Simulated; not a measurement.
# Bands, cutoff and cost in G0W0 for GaP (P6_3mc), part 2 of 2

How do accuracy and time trade against each other in G0W0 on GaP (P6_3mc)?

G0W0 on r2SCAN, plane waves, PAW; PAW set soft_1. Known limits of the many-body steps: not at the basis limit; no spin-orbit coupling; coarse k mesh.

So far. Step 4 (519 empty bands, screening to 200 eV): Against the run with 6×6×4 mesh, 241 empty bands, screening to 120 eV, PAW set soft_1 files, the gap moves by +0.04 eV.

## (5) Changing the k mesh: 6×6×2 mesh, 241 empty bands, screening to 120 eV, PAW set soft_1 files

Only the mesh changes. It samples the long-range screening, which converges on its own terms. Bands and cutoff differ from the step before, so it is read against an earlier run that matches them.

input.yaml reads:

```yaml
crystal:
  lattice:
    - [3.8417188846, 0.0, 0.0]
    - [-1.9208594423, 3.3270261483, 0.0]
    - [0.0, 0.0, 6.33293273]
  atoms:
    - { symbol: Ga, position: [0.66666667, 0.33333333, 0.50005449] }
    - { symbol: Ga, position: [0.33333333, 0.66666667, 5.449e-05] }
    - { symbol: P, position: [0.66666667, 0.33333333, 0.87394551] }
    - { symbol: P, position: [0.33333333, 0.66666667, 0.37394551] }
kpoints:
  mp_grid: { grid: [6, 6, 2] }
hamiltonian:
  xc: r2scan
  pseudopotentials: { kind: paw, paw: { folder: soft_1 } }
scf:
  occupations: { method: fixed }
gw:
  n_empty_bands: 241
  ecut_chi: 120
  qp_bands: [v2, c2]
  qp_kpoints: band_edges
  screening: { model: contour_deformation }
```

On the command line:

```console
$ dft run input.yaml --threads 3 --pin off --max-ram 92160MiB --backend cuda --events-out ev --progress --plain --runs-dir out --devices 1 --max-vram 13GiB
```

Numbers of over 12 decimals in the logs are rounded to 6 here.

What it wrote:

```text
GPUs: using 1 of 1 available (devices: 1).
[...]
GPU FFT provider: cuFFT
GPU libraries: cuBLAS 13.8.2, cuFFT 12.4.0, cuSOLVER 12.3.4
Crystal: 4 atoms, lattice volume = 80.944 Å³
Basis set: ecut = 500 eV, 2033 PW (Γ), exchange–correlation on 120×120×192 points (64 copies of the dense FFT grid, shifted against one another)
Bands: 22, of which v1, the nominal top of the filled ones, is band 18 counted from 1 (17 counted from 0)
[...]
1    20      9.5288    -9.0180    -4.0028   -13.2286  0.7913     9.7370     9.7365  root
[...]
13    17      5.1611   -16.4667     1.7897   -14.2547  0.7653     4.7365     4.7389  root
    13    18      5.1611   -16.4667     1.7897   -14.2547  0.7653     4.7365     4.7389  root
    13    19      9.8101    -8.2624    -4.0735   -12.5218  0.7899     9.9963     9.9959  root
    13    20      9.8101    -8.2624    -4.0735   -12.5218  0.7899     9.9963     9.9959  root
[key lines of the parts left out:]
SCF converged after 8 iterations
Free energy (F): -9100.942772 eV
Fermi energy:    6.991628 eV
```

Elapsed: 22 s, on 1 × NVIDIA H100 80GB HBM3 (shared by 6 runs) with 3 threads of AMD EPYC 7R13 (Zen 3), shared host; peak memory 1.4 GiB.

Numbers from this step:

| Property | Result |
| --- | --- |
| bands summed | 259 |
| RPA ε∞ on this mesh (eigenvalues) | 8.347, 9.458, 9.458 |
| plane waves in the screening matrix | 245 |
| G0W0 gap on the mesh | 2.269 eV |
| k of the valence top | 0, 0, 0 |
| k of the conduction bottom | 0, -0.5, 0 |
| starting gap on the mesh | 1.739 eV |
| least direct G0W0 gap on the computed points | 2.308 eV |

Against the run with 6×6×4 mesh, 241 empty bands, screening to 120 eV, PAW set soft_1 files, the gap moves by −0.0002 eV.

## (6) Changing the frequency model: 6×6×4 mesh, 241 empty bands, screening to 120 eV, plasmon pole, PAW set soft_1 files

A plasmon pole stands in for the full frequency dependence of the screening; this run shows what that costs in accuracy.

input.yaml, as its differences from that of step 5:

```diff
@@ -11,3 +11,3 @@
 kpoints:
-  mp_grid: { grid: [6, 6, 2] }
+  mp_grid: { grid: [6, 6, 4] }
 hamiltonian:
@@ -22,2 +22,2 @@
   qp_kpoints: band_edges
-  screening: { model: contour_deformation }
+  screening: { model: godby_needs }
```

What it wrote:

```text
GPUs: using 1 of 1 available (devices: 1).
[...]
GPU FFT provider: cuFFT
GPU libraries: cuBLAS 13.8.2, cuFFT 12.4.0, cuSOLVER 12.3.4
Crystal: 4 atoms, lattice volume = 80.944 Å³
Basis set: ecut = 500 eV, 2033 PW (Γ), exchange–correlation on 120×120×192 points (64 copies of the dense FFT grid, shifted against one another)
Bands: 22, of which v1, the nominal top of the filled ones, is band 18 counted from 1 (17 counted from 0)
[...]
1    20     10.1699    -9.8389    -4.1912   -14.2887  0.7964    10.4288    10.4284  root
[...]
20    17      5.1629   -16.3959     1.7322   -14.2551  0.7834     4.7533     4.7544  root
    20    18      5.1629   -16.3959     1.7322   -14.2551  0.7834     4.7533     4.7544  root
    20    19      9.8113    -8.3315    -3.9925   -12.5204  0.8033    10.0079    10.0076  root
    20    20      9.8113    -8.3315    -3.9925   -12.5204  0.8033    10.0079    10.0076  root
[key lines of the parts left out:]
SCF converged after 8 iterations
Free energy (F): -9100.929644 eV
Fermi energy:    6.993960 eV
```

It took 38 s on 1 × NVIDIA H100 80GB HBM3 (shared by 6 runs) with 3 threads; peak memory 2.2 GiB.

This step gave:

```yaml
bands_summed: 259
plasmon_pole_fit_frequency: 24.76 eV
rpa_eps_infinity_on_this_mesh_eigenvalues: 8.667, 9.367, 9.367
plane_waves_in_the_screening_matrix: 245
g0w0_gap_on_the_mesh: 2.247 eV
k_of_the_valence_top: 0, 0, 0
k_of_the_conduction_bottom: 0, -0.5, 0
starting_gap_on_the_mesh: 1.738 eV
least_direct_g0w0_gap_on_the_computed_points: 2.303 eV
```

Against the run with 6×6×4 mesh, 241 empty bands, screening to 120 eV, PAW set soft_1 files, the gap moves by −0.02 eV.

## (7) Changing the files: 6×6×4 mesh, 241 empty bands, screening to 120 eV, hard PAW files

Other atomic data (hard PAW) test the pseudisation: the cutoff goes from 500 to 1300 eV and the valence electrons from 36 to 52, which opens shells that were frozen.

This step: G0W0 on r2SCAN, plane waves, PAW.

input.yaml, as its differences from that of step 6:

```diff
@@ -14,3 +14,3 @@
   xc: r2scan
-  pseudopotentials: { kind: paw, paw: { folder: soft_1 } }
+  pseudopotentials: { kind: paw, source: dft }
 scf:
@@ -22,2 +22,2 @@
   qp_kpoints: band_edges
-  screening: { model: godby_needs }
+  screening: { model: contour_deformation }
```

What it wrote:

```text
GPUs: using 1 of 1 available (devices: 1).
[...]
GPU FFT provider: cuFFT
GPU libraries: cuBLAS 13.8.2, cuFFT 12.4.0, cuSOLVER 12.3.4
Crystal: 4 atoms, lattice volume = 80.944 Å³
Basis set: ecut = 1300 eV, 8665 PW (Γ), exchange–correlation on 256×256×432 points (64 copies of the dense FFT grid, shifted against one another)
Bands: 32, of which v1, the nominal top of the filled ones, is band 26 counted from 1 (25 counted from 0)
[...]
1    28     10.9628    -9.8539    -4.2088   -14.2954  0.7848    11.1959    11.1953  root
[...]
20    25      5.9601   -16.3872     1.7345   -14.2472  0.7674     5.5525     5.5546  root
    20    26      5.9601   -16.3872     1.7345   -14.2472  0.7674     5.5525     5.5546  root
    20    27     10.6069    -8.3243    -4.0031   -12.5134  0.7923    10.7933    10.7930  root
    20    28     10.6069    -8.3243    -4.0031   -12.5134  0.7923    10.7933    10.7930  root
[key lines of the parts left out:]
SCF converged after 8 iterations
Free energy (F): -18362.834289 eV
Fermi energy:    7.790631 eV
```

Run time: 66 s. Hardware: 1 × NVIDIA H100 80GB HBM3 (shared by 6 runs) with 3 threads; peak memory 3.4 GiB.

Numbers from this step:

* bands summed: 267
* RPA ε∞ on this mesh (eigenvalues): 8.679, 9.381, 9.381
* plane waves in the screening matrix: 245
* G0W0 gap on the mesh: 2.259 eV
* k of the valence top: 0, 0, 0
* k of the conduction bottom: 0, -0.5, 0
* starting gap on the mesh: 1.736 eV
* least direct G0W0 gap on the computed points: 2.297 eV

Against the run with 6×6×4 mesh, 241 empty bands, screening to 120 eV, PAW set soft_1 files, the gap moves by −0.010 eV.

## (8) Convergence and cost

Times are wall times on 1 × NVIDIA H100 80GB HBM3 (shared by 6 runs) with 3 threads of AMD EPYC 7R13 (Zen 3), shared host, good to a factor of about two.

```csv
mesh,files,frequency,bands summed,cutoff (eV),start (eV),G0W0 (eV),time,host memory (GiB)
6×6×4,PAW set soft_1,contour deformation,103,60,1.738,2.153,17 s,1.3
6×6×4,PAW set soft_1,contour deformation,259,120,1.738,2.270,34 s,1.6
6×6×4,PAW set soft_1,contour deformation,537,200,1.738,2.314,44 s,2.5
6×6×2,PAW set soft_1,contour deformation,259,120,1.739,2.269,22 s,1.4
6×6×4,PAW set soft_1,plasmon pole,259,120,1.738,2.247,38 s,2.2
6×6×4,hard PAW,contour deformation,267,120,1.736,2.259,66 s,3.4
```

The parts of the quasiparticle energy at the two band edges (eV; QP = start + Σx + Σc − Vxc):

```csv
run,edge,start,Σx,Σc,Vxc,Z,QP
103 bands,valence top,6.99,-17.20,1.53,-15.61,0.78,6.94
103 bands,conduction bottom,8.78,-7.60,-3.51,-11.42,0.80,9.09
259 bands,valence top,6.99,-17.20,1.20,-15.61,0.78,6.61
259 bands,conduction bottom,8.78,-7.60,-3.72,-11.42,0.80,8.88
537 bands,valence top,6.99,-17.20,1.07,-15.61,0.78,6.47
537 bands,conduction bottom,8.73,-9.24,-3.95,-13.25,0.79,8.79
```

 Where G0W0 reorders the edges (103 bands and 259 bands), the two states listed lie further apart at the start than the starting gap.

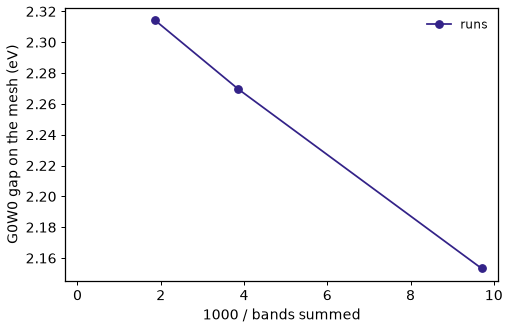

The gap against one over the number of bands.

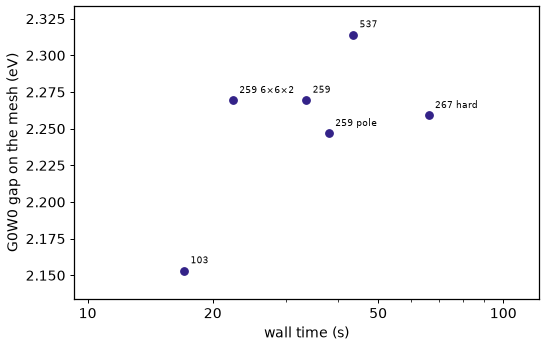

Result against wall time.

## (9) What came out

```yaml
103_bands_60_ev: 2.153 eV
259_bands_120_ev: 2.270 eV
537_bands_200_ev: 2.314 eV
mesh_and_start: 6×6×4, r2SCAN
```

**Reading.** From 103 to 537 bands the gap moves by +0.16 eV while the time grows 2.6-fold. The states at the edges change along the series or lie close to crossing, so no limit is drawn from it. On the 6×6×2 mesh in place of 6×6×4 the gap differs by −0.0002 eV, of which +0.001 eV is already in the start. The plasmon-pole model gives −0.02 eV against contour deformation, 4 % of the correction, and saved no time in this program. Hard PAW files move the gap by −0.01 eV at equal bands and cutoff, −0.002 eV of it in the start. The many-body steps are scalar-relativistic: spin-orbit coupling is not in them.

[Paths, hosts, dates, memory and timing lines, banners, echoed tables and standing remarks are left out of the program output.]

[Logs are printed without paths, hosts, clocks, repeated set-up lines and the standing remarks that a program may print on its own settings, such as how far it seeks lower states.]

[Runs of the session that timed out or met a known fault of the program may be left out.]

[Cells called generated may have been cut or substituted from an entry of the Crystallography Open Database or the Materials Project.]

[Hosts, paths, dates, database ids (printed as entryN), source tags and the programs' standing remarks are cut or masked in the printed files.]
